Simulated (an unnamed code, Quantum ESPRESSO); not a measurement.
# BP (F-43m): from the cell to the phonon bands, part 2 of 5

Aim: the phonon dispersion of BP (F-43m), checked by a second program.

Quantum ESPRESSO 7.5; DFT LDA, scalar-relativistic, plane waves, PseudoDojo norm-conserving pseudopotentials.

So far. Step 2 (A probe with smearing): A gap of 1.3 eV opens on this mesh, so the crystal is taken as an insulator; the start stands at -5.5 GPa. Step 4 (Ground state): The cell stands at -0.014 GPa, close enough for phonons. The relaxed cell has a = 4.487 Å (conventional setting).

### 5. Phonons on a q mesh

Linear response treats each wavevector in the unit cell, with no supercell; the 4×4×4 mesh fixes the range of the force constants to be had.

Contents of ph.in:

```
phonons
 &inputph
    prefix='x',
    outdir='./tmp',
    fildyn='x.dyn',
    tr2_ph=1.0d-18,
    epsil=.true.,
    ldisp=.true.,
    nq1=4,
    nq2=4,
    nq3=4,
 /
```

Started as:

```console
$ OMP_NUM_THREADS=1 mpirun -n 8 ph.x -nk 8 -in ph.in > ph.out
```

Numbers of over 12 decimals in the logs are rounded to 6 here.

The log of the run:

```text
[banners, grids, parts of the stress and lines that vanish by symmetry left out]
[banner, memory and clock lines left out]
Program PHONON v.7.5

[...]
Exchange-correlation= PW
                           (   1   4   0   0   0   0   0)
[...]
(   8 q-points):
[...]
kinetic-energy cut-off    =      76.0000  Ry
     charge density cut-off    =     304.0000  Ry
     convergence threshold     =      1.0E-18
[...]
Exchange-correlation= PW
                           (   1   4   0   0   0   0   0)
[...]
q = (   0.0000000   0.0000000   0.0000000 )
     25 Sym.Ops. (with q -> -q+G )
     G cutoff =  276.7946  (  13635 G-vectors)     FFT grid: ( 36, 36, 36)
     number of k points=    72
[...]
Mode symmetry, T_d (-43m)  point group:
[...]
Dielectric constant
[...]
End of electric fields calculation
          Dielectric constant in cartesian axis
          (       9.159322399      -0.000000000       0.000000000 )
          (      -0.000000000       9.159322399       0.000000000 )
          (       0.000000000       0.000000000       9.159322399 )
          Effective charges (d Force / dE) in cartesian axis without acoustic sum rule applied (asr)
           atom    1  B     Mean Z*:       -0.64571
      Ex  (       -0.64571       -0.00000        0.00000 )
      Ey  (        0.00000       -0.64571        0.00000 )
      Ez  (       -0.00000        0.00000       -0.64571 )
           atom    2  P     Mean Z*:        0.64207
      Ex  (        0.64207        0.00000       -0.00000 )
      Ey  (       -0.00000        0.64207       -0.00000 )
      Ez  (       -0.00000        0.00000        0.64207 )
          Effective charges Sum: Mean:       -0.00364
[...]
Effective charges (d Force / dE) in cartesian axis with asr applied:
           atom    1  B     Mean Z*:       -0.64389
[...]
atom    2  P     Mean Z*:        0.64389
[...]
Representation #   1 modes #   1   2   3
[...]
End of self-consistent calculation
     Convergence has been achieved
     Representation #   2 modes #   4   5   6
[...]
End of self-consistent calculation
     Convergence has been achieved
[...]
Dielectric constant in cartesian axis
          (       9.159322399      -0.000000000       0.000000000 )
          (      -0.000000000       9.159322399       0.000000000 )
          (       0.000000000       0.000000000       9.159322399 )
          Effective charges (d Force / dE) in cartesian axis without acoustic sum rule applied (asr)
           atom    1  B     Mean Z*:       -0.64571
      Ex  (       -0.64571       -0.00000        0.00000 )
      Ey  (        0.00000       -0.64571        0.00000 )
      Ez  (       -0.00000        0.00000       -0.64571 )
           atom    2  P     Mean Z*:        0.64207
      Ex  (        0.64207        0.00000       -0.00000 )
      Ey  (       -0.00000        0.64207       -0.00000 )
      Ez  (       -0.00000        0.00000        0.64207 )
          Effective charges Sum: Mean:       -0.00364
[...]
Effective charges (d Force / dE) in cartesian axis with asr applied:
           atom    1  B     Mean Z*:       -0.64389
[...]
atom    2  P     Mean Z*:        0.64389
[...]
Effective charges (d P / du) in cartesian axis
[...]
q = (    0.000000000   0.000000000   0.000000000 )
[...]
freq (    1) =      -0.019448 [THz] =      -0.648699 [cm-1]
     freq (    2) =      -0.019448 [THz] =      -0.648699 [cm-1]
     freq (    3) =      -0.019448 [THz] =      -0.648699 [cm-1]
     freq (    4) =      24.623556 [THz] =     821.353422 [cm-1]
     freq (    5) =      24.623556 [THz] =     821.353422 [cm-1]
     freq (    6) =      24.623556 [THz] =     821.353422 [cm-1]
[...]
Mode symmetry, T_d (-43m)  point group:
     freq (   1-   3) =         -0.6  [cm-1]   --> T_2  G_15 P_4   I+R
     freq (   4-   6) =        821.4  [cm-1]   --> T_2  G_15 P_4   I+R
[...]
Mode symmetry, C_3v (3m)   point group:
[...]
Representation #   1 mode #   1
[...]
End of self-consistent calculation
     Convergence has been achieved
     Representation #   2 mode #   2
[...]
End of self-consistent calculation
     Convergence has been achieved
     Representation #   3 modes #   3   4
[...]
Convergence has been achieved
     Representation #   4 modes #   5   6
[...]
Convergence has been achieved
[...]
q = (   -0.176776695   0.176776695  -0.176776695 )
[...]
freq (    1) =       5.366677 [THz] =     179.013078 [cm-1]
     freq (    2) =       5.366677 [THz] =     179.013078 [cm-1]
     freq (    3) =      10.562006 [THz] =     352.310581 [cm-1]
     freq (    4) =      23.837675 [THz] =     795.139243 [cm-1]
     freq (    5) =      23.837675 [THz] =     795.139243 [cm-1]
     freq (    6) =      24.305208 [THz] =     810.734456 [cm-1]
[...]
Mode symmetry, C_3v (3m)   point group:
     freq (   1-   2) =        179.0  [cm-1]   --> E    L_3
     freq (   3-   3) =        352.3  [cm-1]   --> A_1  L_1
     freq (   4-   5) =        795.1  [cm-1]   --> E    L_3
     freq (   6-   6) =        810.7  [cm-1]   --> A_1  L_1
[...]
Mode symmetry, C_3v (3m)   point group:
[...]
Representation #   1 mode #   1
[...]
Convergence has been achieved
     Representation #   2 mode #   2
[...]
Convergence has been achieved
     Representation #   3 modes #   3   4
[...]
Convergence has been achieved
     Representation #   4 modes #   5   6
[...]
Convergence has been achieved
[...]
q = (    0.353553391  -0.353553391   0.353553391 )
[...]
freq (    1) =       6.708830 [THz] =     223.782496 [cm-1]
     freq (    2) =       6.708830 [THz] =     223.782496 [cm-1]
[...]
Mode symmetry, C_3v (3m)   point group:
     freq (   1-   2) =        223.8  [cm-1]   --> E    L_3
     freq (   3-   3) =        518.1  [cm-1]   --> A_1  L_1
     freq (   4-   4) =        776.0  [cm-1]   --> A_1  L_1
     freq (   5-   6) =        782.9  [cm-1]   --> E    L_3
[...]
Mode symmetry, C_2v (mm2)  point group:
[...]
Convergence has been achieved
[...]
Convergence has been achieved
[...]
Convergence has been achieved
[...]
Convergence has been achieved
[...]
q = (    0.000000000   0.353553391   0.000000000 )
[...]
Mode symmetry, C_2v (mm2)  point group:
     freq (   1-   1) =        241.2  [cm-1]   --> B_1  D_3  S_3
     freq (   2-   2) =        241.2  [cm-1]   --> B_2  D_4  S_4
     freq (   3-   3) =        368.2  [cm-1]   --> A_1  D_1  S_1
     freq (   4-   4) =        766.1  [cm-1]   --> B_1  D_3  S_3
     freq (   5-   5) =        766.1  [cm-1]   --> B_2  D_4  S_4
     freq (   6-   6) =        823.7  [cm-1]   --> A_1  D_1  S_1
[...]
Mode symmetry, C_s (m)     point group:
[...]
q = (    0.530330086  -0.176776695   0.530330086 )
[...]
Mode symmetry, C_s (m)     point group:
     freq (   1-   1) =        284.8  [cm-1]   --> A''
     freq (   2-   2) =        367.8  [cm-1]   --> A'
     freq (   3-   3) =        465.4  [cm-1]   --> A'
     freq (   4-   4) =        718.5  [cm-1]   --> A'
     freq (   5-   5) =        747.2  [cm-1]   --> A''
     freq (   6-   6) =        805.8  [cm-1]   --> A'
[...]
Mode symmetry, C_s (m)     point group:
[...]
q = (    0.353553391   0.000000000   0.353553391 )
[...]
Mode symmetry, C_s (m)     point group:
     freq (   1-   1) =        263.0  [cm-1]   --> A''
     freq (   2-   2) =        358.2  [cm-1]   --> A'
     freq (   3-   3) =        418.9  [cm-1]   --> A'
     freq (   4-   4) =        730.3  [cm-1]   --> A'
     freq (   5-   5) =        758.7  [cm-1]   --> A''
     freq (   6-   6) =        807.8  [cm-1]   --> A'
[...]
Mode symmetry, D_2d (-42m) point group:
[...]
Representation #   3 modes #   3   4
[...]
Convergence has been achieved
     Representation #   4 modes #   5   6
[...]
Convergence has been achieved
[...]
q = (    0.000000000  -0.707106781   0.000000000 )
[...]
freq (    5) =      21.883074 [THz] =     729.940792 [cm-1]
     freq (    6) =      24.115162 [THz] =     804.395215 [cm-1]
[...]
Mode symmetry, D_2d (-42m) point group:
     freq (   1-   2) =        313.0  [cm-1]   --> E    X_5  W_3
     freq (   3-   3) =        536.9  [cm-1]   --> A_1  X_1  W_1
     freq (   4-   5) =        729.9  [cm-1]   --> E    X_5  W_3
     freq (   6-   6) =        804.4  [cm-1]   --> B_2  X_3  W_2
[...]
Mode symmetry, S_4 (-4)    point group:
[...]
Convergence has been achieved
[...]
Convergence has been achieved
[...]
Convergence has been achieved
[...]
Convergence has been achieved
     Representation #   5 mode #   5
[...]
End of self-consistent calculation
     Convergence has been achieved
     Representation #   6 mode #   6
[...]
End of self-consistent calculation
     Convergence has been achieved
[...]
q = (   -0.353553391  -0.707106781   0.000000000 )
[...]
freq (    1) =      11.110154 [THz] =     370.594840 [cm-1]
     freq (    2) =      12.521639 [THz] =     417.676915 [cm-1]
     freq (    3) =      13.323048 [THz] =     444.409036 [cm-1]
     freq (    4) =      20.504599 [THz] =     683.959816 [cm-1]
     freq (    5) =      21.883625 [THz] =     729.959141 [cm-1]
     freq (    6) =      24.053529 [THz] =     802.339367 [cm-1]
[...]
Mode symmetry, S_4 (-4)    point group:
     freq (   1-   1) =        370.6  [cm-1]   --> E*   W_2
     freq (   2-   2) =        417.7  [cm-1]   --> B    W_3
     freq (   3-   3) =        444.4  [cm-1]   --> A    W_1
     freq (   4-   4) =        684.0  [cm-1]   --> E    W_4
     freq (   5-   5) =        730.0  [cm-1]   --> B    W_3
     freq (   6-   6) =        802.3  [cm-1]   --> E*   W_2
```

Numbers from this step:

```
miss of the charge sum rule                                        : 0.003640 e
largest acoustic frequency at the zone centre before the sum rule  : -0.65 cm⁻¹
highest optical zone-centre mode (no LO-TO term)                   : 821.4 cm⁻¹
lowest optical zone-centre mode                                    : 821.4 cm⁻¹
mean high-frequency dielectric constant                            : 9.159
largest Born charge in size (third of the trace)                   : 0.6457 e
lowest mode on the q mesh (acoustic ones at the zone centre apart) : 179.0 cm⁻¹
```

Frequencies (cm⁻¹) at each irreducible wavevector; negative means imaginary. Frequencies by wavevector:

| q (fractions) | star | mode 1 | mode 2 | mode 3 | mode 4 | mode 5 | mode 6 |
| --- | --- | --- | --- | --- | --- | --- | --- |
| 0 0 0 | 1 | -0.65 | -0.65 | -0.65 | 821.4 | 821.4 | 821.4 |
| 0 0 0.25 | 8 | 179 | 179 | 352.3 | 795.1 | 795.1 | 810.7 |
| 0 0 -0.5 | 4 | 223.8 | 223.8 | 518.1 | 776 | 782.9 | 782.9 |
| 0 0.25 0.25 | 6 | 241.2 | 241.2 | 368.2 | 766.1 | 766.1 | 823.7 |
| 0 0.25 -0.5 | 24 | 284.8 | 367.8 | 465.4 | 718.5 | 747.2 | 805.8 |
| 0 0.25 -0.25 | 12 | 263 | 358.1 | 418.9 | 730.4 | 758.7 | 807.8 |
| 0 -0.5 -0.5 | 3 | 313 | 313 | 536.9 | 729.9 | 729.9 | 804.4 |
| 0.25 -0.5 -0.25 | 6 | 370.6 | 417.7 | 444.4 | 684 | 730 | 802.3 |

Born charge (rows field, columns displacement), before the sum rule (e), principal values of the symmetric part by kind of site:

| atom | atoms with these values | low | middle | high | mean |
| --- | --- | --- | --- | --- | --- |
| B1 | 1 | -0.6457 | -0.6457 | -0.6457 | -0.6457 |
| P2 | 1 | 0.6421 | 0.6421 | 0.6421 | 0.6421 |

In full for P2:

```
0.6421 0.0000 0.0000
0.0000 0.6421 0.0000
0.0000 0.0000 0.6421
```

High-frequency dielectric tensor:

```
9.16 0.00 0.00
0.00 9.16 0.00
0.00 0.00 9.16
```

The acoustic modes at Γ come out as far as 0.7 cm⁻¹ from zero, where they should vanish, a small numerical error; the Born charges miss their sum rule by 0.0036 e, which is good.

### 6. Fourier transform to real space

The dynamical matrices of the mesh are Fourier-transformed to force constants in real space, after the long-range dipole part is taken out.

Contents of q2r.in:

```
 &input
    fildyn='x.dyn',
    zasr='crystal',
    flfrc='x.fc',
 /
```

Started as:

```console
$ q2r.x < q2r.in > q2r.out
```

The log of the run:

```text
[banners, grids, parts of the stress and lines that vanish by symmetry left out]
[banner, memory and clock lines left out]
Program Q2R v.7.5

  reading grid info from file x.dyn0

  reading force constants from file x.dyn1
 macroscopic fields = T
   9.15932  -0.00000   0.00000
  -0.00000   9.15932   0.00000
[...]
na=            1
[...]
na=            2
[...]
-0.00000   0.64207  -0.00000
  -0.00000   0.00000   0.64207
  Norm of the difference between old and new effective charges:    0.00445739
  alpha Ewald:   0.910509
  nqs=            1
 q=   0.00000000  0.00000000  0.00000000
  reading force constants from file x.dyn2
  alpha Ewald:   0.910509
  nqs=            8
 q=  -0.17677670  0.17677670 -0.17677670
[...]
reading force constants from file x.dyn7
  alpha Ewald:   0.910509
  nqs=            3
[...]
reading force constants from file x.dyn8
  alpha Ewald:   0.910509
  nqs=            6
[...]
q=   0.00000000 -0.35355339 -0.70710678
 q=  -0.00000000  0.35355339 -0.70710678

      q-space grid ok, #points =   64

      fft-check warning: sum of imaginary terms = 1.220747E-10
```

### 7. Dispersion

From the force constants any wavevector is cheap; points of the mesh come back as solved, but for the sum rule and, in polar crystals, the LO-TO term at Γ; the rest is interpolation.

Contents of matdyn.in:

```
 &input
    asr='crystal',
    flfrc='x.fc',
    flfrq='x.freq',
    flvec='x.modes',
    q_in_band_form=.true.,
    q_in_cryst_coord=.true.,
 /
8
  0.0000000   0.0000000   0.0000000  12  ! GAMMA
  0.0000000   0.5000000   0.5000000  12  ! X
  0.0000000   0.6250000   0.3750000   1  ! U
 -0.3750000   0.3750000   0.0000000  12  ! K
  0.0000000   0.0000000   0.0000000  12  ! GAMMA
  0.0000000   0.5000000  -0.0000000  12  ! L
 -0.2500000   0.5000000   0.2500000  12  ! W
  0.0000000   0.5000000   0.5000000   1  ! X
```

Started as:

```console
$ matdyn.x -in matdyn.in > matdyn.out
```

The log of the run:

```text
[banner, memory and clock lines left out]
Program MATDYN v.7.5

 mass for atomic type   1 not given; uses mass from file x.fc
 mass for atomic type   2 not given; uses mass from file x.fc
 Norm of the difference between old and new effective charges:    1.78e-17

 Norm of the difference between old and new force-constants:   4.05671e-07
```

Read from the output:

- lowest frequency on the path: 0 cm⁻¹

Matdyn.x, sum rule crystal. Phonon branches along the path, in cm⁻¹:

| point | branch 1 | branch 2 | branch 3 | branch 4 | branch 5 | branch 6 |
| --- | --- | --- | --- | --- | --- | --- |
| Γ | 0 | 0 | 0 | 821 | 821 | 829 |
| X | 313 | 313 | 537 | 730 | 730 | 804 |
| U | 310 | 405 | 480 | 692 | 734 | 809 |
| jump to K | 310 | 405 | 480 | 692 | 734 | 809 |
| Γ | 0 | 0 | 0 | 821 | 821 | 829 |
| L | 224 | 224 | 518 | 776 | 783 | 783 |
| W | 371 | 418 | 444 | 684 | 730 | 802 |
| X | 313 | 313 | 537 | 730 | 730 | 804 |

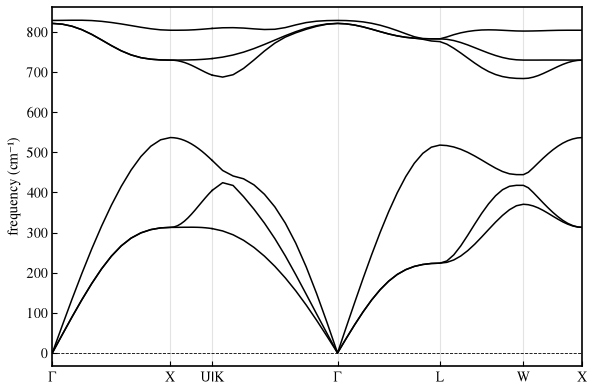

Phonon branches along the path.

All branches are real along the path.

### 8. Density of states

Sums over the zone need many more wavevectors than were solved, so the interpolation is sampled on a dense mesh.

Contents of matdyn.in:

```
 &input
    asr='crystal',
    flfrc='x.fc',
    dos=.true.,
    fldos='x.dos',
    nk1=17,
    nk2=17,
    nk3=17,
    deltaE=1.0,
 /
```

Started as:

```console
$ matdyn.x -in matdyn.in > matdyn.out
```

The log of the run:

```text
[banner, memory and clock lines left out]
Program MATDYN v.7.5

 mass for atomic type   1 not given; uses mass from file x.fc
 mass for atomic type   2 not given; uses mass from file x.fc
 Norm of the difference between old and new effective charges:    1.78e-17

 Norm of the difference between old and new force-constants:   4.05671e-07
```

This step gave:

```yaml
share_of_modes_beyond_3i_cm_minus1_on_the_dense_interpolated_mesh: 0
zero_point_energy_per_atom: 102.8 meV
heat_capacity_at_300_k: 14.48 J/(mol atoms K)
vibrational_entropy_at_300_k: 9.869 J/(mol atoms K)
```

The phonon density of states has structure finer than the step of the table below, so its rows give means over 50 cm⁻¹, whole bins alone (the curve runs from 0 to 830 cm⁻¹). Peaks (cm⁻¹: height): total 315.0: 0.0165, 735.0: 0.0332, 805.0: 0.119; B 735.0: 0.0274, 805.0: 0.105; P 315.0: 0.0135, 465.0: 0.0135, 735.0: 0.00577, 805.0: 0.0139.

Tetrahedra. Phonon density of states against wavenumber; means over each step; values in 1/cm⁻¹/cell:

| wavenumber (cm⁻¹) | total | B | P |
| --- | --- | --- | --- |
| 50 | 1.1e-4 | 2.9e-5 | 7.8e-5 |
| 100 | 5.6e-4 | 1.4e-4 | 4.2e-4 |
| 150 | 0.00150 | 3.7e-4 | 0.00113 |
| 200 | 0.00400 | 9.3e-4 | 0.00307 |
| 250 | 0.00987 | 0.00214 | 0.00773 |
| 300 | 0.0134 | 0.00254 | 0.0108 |
| 350 | 0.00926 | 0.00148 | 0.00778 |
| 400 | 0.00672 | 9.2e-4 | 0.00580 |
| 450 | 0.00959 | 6.7e-4 | 0.00893 |
| 500 | 0.00490 | 1.8e-4 | 0.00472 |
| 550 | 1.1e-4 | 1.5e-6 | 1.1e-4 |
| 600 | 0 | 0 | 0 |
| 650 | 0 | 0 | 0 |
| 700 | 0.00851 | 0.00794 | 5.7e-4 |
| 750 | 0.0237 | 0.0193 | 0.00439 |
| 800 | 0.0269 | 0.0226 | 0.00427 |

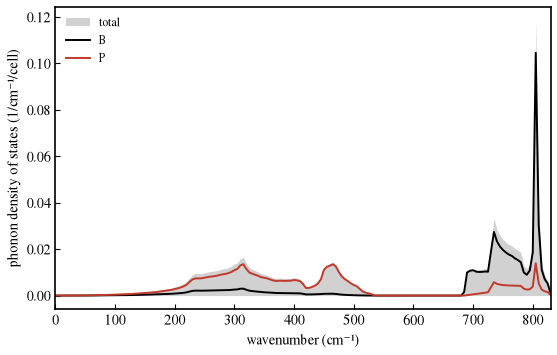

Phonon density of states against wavenumber.

Harmonic thermodynamic functions per atom, summed over the density of states scaled to three modes an atom; melting is ignored. Thermodynamic functions:

| T (K) | F_vib (meV/atom) | S (J/mol-atom/K) | C_V (J/mol-atom/K) |
| --- | --- | --- | --- |
| 0 | 102.8 | 0 | 0 |
| 50 | 102.7 | 0.097 | 0.367 |
| 100 | 102.5 | 1.023 | 2.91 |
| 200 | 99.5 | 5.045 | 9.351 |
| 300 | 91.78 | 9.869 | 14.48 |
| 400 | 79.1 | 14.53 | 17.83 |
| 500 | 61.81 | 18.75 | 19.92 |
| 600 | 40.39 | 22.51 | 21.25 |
| 700 | 15.3 | 25.86 | 22.13 |
| 800 | -13.08 | 28.85 | 22.73 |
| 900 | -44.41 | 31.56 | 23.17 |
| 1000 | -78.41 | 34.02 | 23.49 |

At 300 K the heat capacity has reached 58 % of the Dulong-Petit value.

### 9. Zone-centre analysis

A rigid shift of the crystal must cost nothing, but grids and finite bases break this; the acoustic sum rule is imposed before the matrix is diagonalised again. With Born charges the intensities follow, and the static dielectric tensor.

Contents of dynmat.in:

```
 &input
    fildyn='x.dyn1',
    asr='simple',
    fileig='dynmat.eig',
    lperm=.true.,
 /
```

Started as:

```console
$ dynmat.x -in dynmat.in > dynmat.out
```

The log of the run:

```text
[banner, memory and clock lines left out]
Program DYNMAT v.7.5

     Reading Dynamical Matrix from file x.dyn1
     ...Force constants read
     ...epsilon and Z* read
     A direction for q was not specified:TO-LO splitting will be absent

     Polarizability (A^3 units)
     multiply by 0.268834 for Clausius-Mossotti correction
        14.662174   -0.000000    0.000000
        -0.000000   14.662174    0.000000
         0.000000    0.000000   14.662174

     IR activities are in (D/A)^2/amu units

# mode   [cm-1]    [THz]      IR
    1     -0.00   -0.0000    0.0000
    2      0.00    0.0000    0.0000
    3      0.00    0.0000    0.0000
    4    821.35   24.6236    1.1937
    5    821.35   24.6236    1.1937
    6    821.35   24.6236    1.1937

Electronic dielectric permittivity tensor (relative, adimensional)
         9.159322   -0.000000    0.000000
        -0.000000    9.159322    0.000000
         0.000000    0.000000    9.159322

 ... with zone-center polar mode contributions
         9.326438    0.000000    0.000000
         0.000000    9.326438    0.000000
         0.000000    0.000000    9.326438
```

Read from the output:

```
mean static dielectric constant : 9.326
```

Unit eigenvectors of the mass-weighted matrix after the sum rule; no LO-TO term. Modes at Γ, with each element's share of the kinetic energy:

| mode | frequency (cm⁻¹) | symmetry | B % | P % |
| --- | --- | --- | --- | --- |
| 1 | 0.0 | acoustic | 26 | 74 |
| 2 | 0.0 | acoustic | 26 | 74 |
| 3 | 0.0 | acoustic | 26 | 74 |
| 4 | 821.4 | T2 | 74 | 26 |
| 5 | 821.4 | T2 | 74 | 26 |
| 6 | 821.4 | T2 | 74 | 26 |

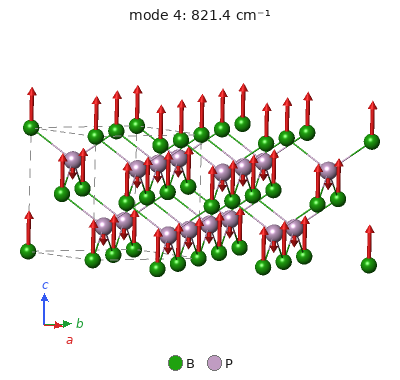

Displacement patterns of mode 4 at Γ; arrows are exaggerated. Bonds to atoms that aren't drawn are left out. 2×2×1 conventional cells are drawn. Some periodic images of atoms are drawn too.

Degenerate modes summed, no LO-TO term. Infrared lines, with heights relative to the strongest:

| position (cm⁻¹) | lines merged | label | IR intensity, relative |
| --- | --- | --- | --- |
| 821 | 3 | T2 | 100 |

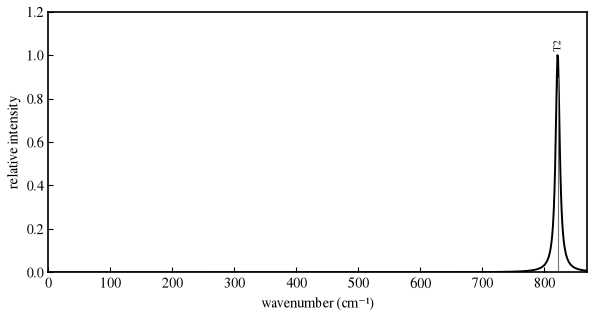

The infrared spectrum, broadened with Lorentzians of width 8 cm⁻¹; bars mark the lines.

Static dielectric tensor (ions relaxed, fixed cell):

```
9.33 0.00 0.00
0.00 9.33 0.00
0.00 0.00 9.33
```

The rule moves no optical mode by more than 0.1 cm⁻¹.

(Part 2 of 5 ends here.)

[Host names and launcher messages were left out of these logs when they were recorded.]

[Logs are printed without paths, hosts, clocks, repeated set-up lines and the standing remarks that a program may print on its own settings, such as how far it seeks lower states.]

[Hosts, paths, dates, database ids (printed as entryN), source tags and the programs' standing remarks are cut or masked in the printed files.]
